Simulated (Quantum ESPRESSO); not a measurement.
# How TlBr absorbs and reflects light, part 3 of 3

Aim: the dielectric function of TlBr, and the optical constants that follow from it.

Quantum ESPRESSO 7.5; DFT, PBE, plane waves with norm-conserving potentials (PseudoDojo), scalar-relativistic, independent-particle optical response without local fields and without the non-local commutator.

So far. Step 2 (Ground state): There is a gap, 1.86 eV on this mesh (points off the mesh can give less), so no carriers' term is needed.

### 5. Dielectric function

With the density converged, the vertical transitions are summed over the zone.

This step: DFT, PBE, plane waves with norm-conserving potentials (PseudoDojo), scalar-relativistic, independent-particle optical response without local fields and without the non-local commutator (Quantum ESPRESSO 7.5).

Input file epsilon.in:

```
&inputpp
  prefix = 'x'
  outdir = './tmp'
  calculation = 'eps'
/
&energy_grid
  smeartype = 'gauss'
  intersmear = 0.2
  wmin = 0.0
  wmax = 22
  nw = 500
/
```

On the command line:

```sh
> mpirun -n 4 epsilon.x -nk 4 -in epsilon.in
```

The log of the run:

```text
[banner, memory and clock lines left out]

     Broadcasting variables...

     IMPORTANT: XC functional enforced from input :
     Exchange-correlation= PBE
                           (   1   4   3   4   0   0   0)
     Any further DFT definition will be discarded

     G-vector sticks info

     Fermi energy [eV] is:  5.22278
     The system is a dielectric...
     metallic system: redefining wmin =     0.000000

     Performing eps calculation...

     xx,yy,zz plasmon frequences [eV] are:    13.739540753   13.739540664   13.739540858
```

The job ended after 2.1 s (4 MPI ranks of Arm Neoverse V1, shared host; peak memory 0.05 GiB; 8 s of CPU time).

This step gave:

```
electronic dielectric constant ε∞, mean over x, y and z (by symmetry where fewer were run) : 5.139
main peak of Im epsilon, first axis                                                        : 4.788 eV
centre of weight of the strongest loss peak in the window                                  : 17.36 eV
```

Some rows of epsi_x.dat:

```text
# energy grid [eV]     epsi_x  epsi_y  epsi_z
#
    0.176352705    0.006758812    0.006758812    0.006758812
    1.234468938    0.061906430    0.061906430    0.061906431
    2.292585170    0.472724523    0.472724523    0.472724525
    3.350701403    2.144525942    2.144525941    2.144525944
    4.408817635    7.437002969    7.437002968    7.437002972
    5.466933868    6.936859604    6.936859602    6.936859608
    6.525050100    3.586940357    3.586940354    3.586940362
    7.583166333    1.816140748    1.816140745    1.816140753
    8.641282565    2.390909568    2.390909564    2.390909574
    9.699398798    2.291925511    2.291925507    2.291925519
   10.757515030    1.079582115    1.079582110    1.079582124
   11.815631263    1.503354741    1.503354736    1.503354752
   12.873747495    1.326011563    1.326011556    1.326011574
   13.931863727    1.059926882    1.059926874    1.059926896
   14.989979960    0.911695373    0.911695363    0.911695389
   16.048096192    0.754555201    0.754555188    0.754555218
   17.106212425    0.565893214    0.565893199    0.565893235
   18.164328657    0.483088861    0.483088842    0.483088885
   19.222444890    0.392664380    0.392664355    0.392664407
   20.280561122    0.230712806    0.230712774    0.230712838
   21.338677355    0.298939826    0.298939783    0.298939865
```

The Im ε, any direction has structure finer than the step of the table below, so its rows give means over 2 eV, whole bins alone (the curve runs from 0 to 22 eV). Peaks (eV: height): 4.8: 11.1, 5.5: 6.94, 9.5: 3.44.

Values under the direct gap are tails of Lorentzian lines. The Im ε, any direction by photon energy; means over each step:

```csv
photon energy (eV),"Im ε, any direction"
2,0.646
4,5.76
6,4.52
8,1.99
10,1.88
12,1.23
14,1.15
16,0.792
18,0.487
20,0.315
```

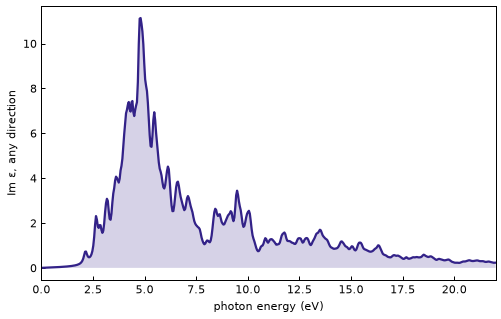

Im ε, any direction, plotted against photon energy.

Table of Re ε, any direction by photon energy:

```csv
photon energy (eV),"Re ε, any direction"
0,5.14
2,6.39
4,8.17
6,0.125
8,0.680
10,-0.0982
12,0.366
14,0.0362
16,0.314
18,0.461
20,0.468
22,0.695
```

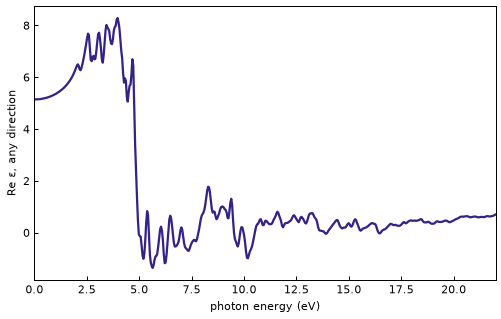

Re ε, any direction, plotted against photon energy.

The reflectivity at normal incidence, any direction has structure finer than the step of the table below, so its rows give means over 2 eV, whole bins alone (the curve runs from 0 to 22 eV). Peaks (eV: height): 4.9: 41.2, 5.6: 38.7, 6.2: 35.7, 6.7: 29.6, 7.4: 29.8, 9.7: 27.6, 10.2: 35.9.

Table of reflectivity at normal incidence, any direction by photon energy; means over each step:

```csv
photon energy (eV),"reflectivity at normal incidence, any direction (%)"
2,18.6
4,28.9
6,31.4
8,17.6
10,20.4
12,10.3
14,12.4
16,12.0
18,6.76
20,3.92
```

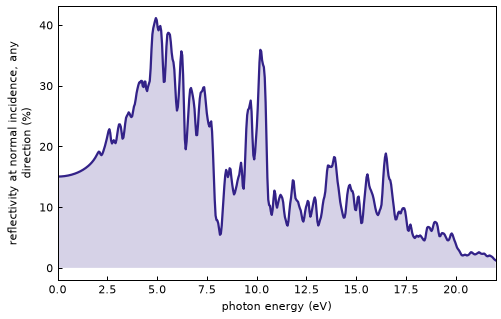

Reflectivity at normal incidence, any direction, plotted against photon energy.

The loss function −Im 1/ε at q → 0, any direction has structure finer than the step of the table below, so its rows give means over 1 eV, whole bins alone (the curve runs from 0 to 22 eV). Peaks (eV: height): 10.5: 1.32, 14.1: 1.10, 15.2: 1.12, 15.9: 1.25, 16.8: 1.82, 17.5: 1.64, 19.0: 1.44.

Values under the direct gap are tails of Lorentzian lines. Table of loss function −Im 1/ε at q → 0, any direction by energy loss; means over each step:

```csv
energy loss (eV),"loss function −Im 1/ε at q → 0, any direction"
1,0.00164
2,0.00885
3,0.0382
4,0.0659
5,0.118
6,0.252
7,0.345
8,0.537
9,0.383
10,0.529
11,0.825
12,0.687
13,0.657
14,0.877
15,0.945
16,1.12
17,1.56
18,1.15
19,1.24
20,0.872
21,0.668
```

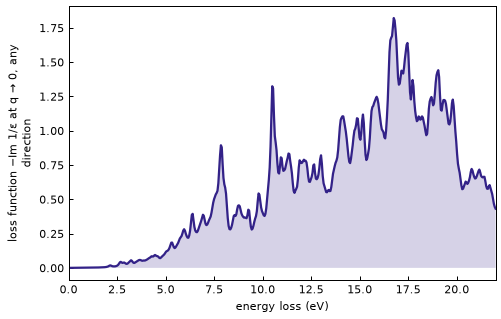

Loss function −Im 1/ε at q → 0, any direction against energy loss.

Table of refractive index n and extinction k by photon energy:

```csv
photon energy (eV),n,k
0,2.27,0
2,2.53,0.0699
4,3.02,0.965
6,1.39,1.34
8,1.01,0.587
10,1.09,1.14
12,0.899,0.665
14,0.701,0.675
16,0.745,0.492
18,0.748,0.315
20,0.704,0.168
22,0.845,0.137
```

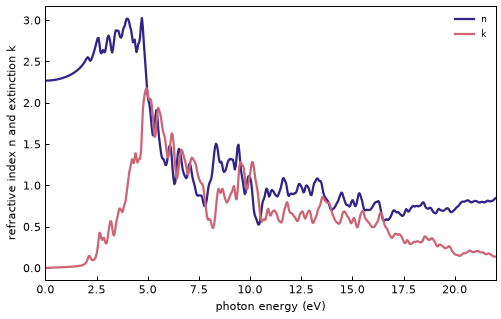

Refractive index n and extinction k, plotted against photon energy.

Optical constants at common wavelengths, from n + ik = √ε:

```csv
wavelength (nm),n,k,R (%),1/α
800,2.39,0.020,16.8,3.1 µm
633,2.51,0.056,18.5,898 nm
532,2.58,0.092,19.5,459 nm
450,2.61,0.348,20.6,103 nm
365,2.83,0.432,23.8,67 nm
308,3.01,1.015,29.7,24 nm
248,2.09,2.113,40.3,9.3 nm
```

Below the direct gap, k and the depth come from the tails of the Lorentzian lines, not from transitions.

### 6. Results

```
electronic dielectric constant ε∞, mean over x, y and z (by symmetry where fewer were run) (independent particles) : 5.14
main peak of Im epsilon, first axis                                                                                : 4.79 eV
centre of weight of the strongest loss peak in the window, first axis                                              : 17.4 eV
```

At this level (PBE, independent particles) TlBr has ε∞ = 5.14 and n = 2.30 at 1550 nm, and Im ε peaks at 4.8 eV. Distinct maxima of Im ε, read by a parabola through the highest points, lie at 4.39 eV (7.5), 4.79 eV (11), 5.47 eV (6.9) and 6.13 eV (4.5). Excitons and phonon-assisted transitions are missing, and so are local fields; PBE gaps are as a rule too small, which pulls the onset down and ε∞ up, while the missing spin-orbit coupling works the other way with such heavy atoms. Spin-orbit coupling is left out although heavy atoms are present. epsilon.x leaves out the commutator of the non-local potential, so its intensities are off, as a rule too high. The sum runs over mesh points, so small or evenly spaced maxima can still be ripples of the mesh.

[Machine, clock, banner and «Message from routine» lines are left out of the logs.]

[Logs are printed without paths, hosts, clocks, repeated set-up lines and the standing remarks that a program may print on its own settings, such as how far it seeks lower states.]

[Hosts, paths, dates, database ids (printed as entryN), source tags and the programs' standing remarks are cut or masked in the printed files.]
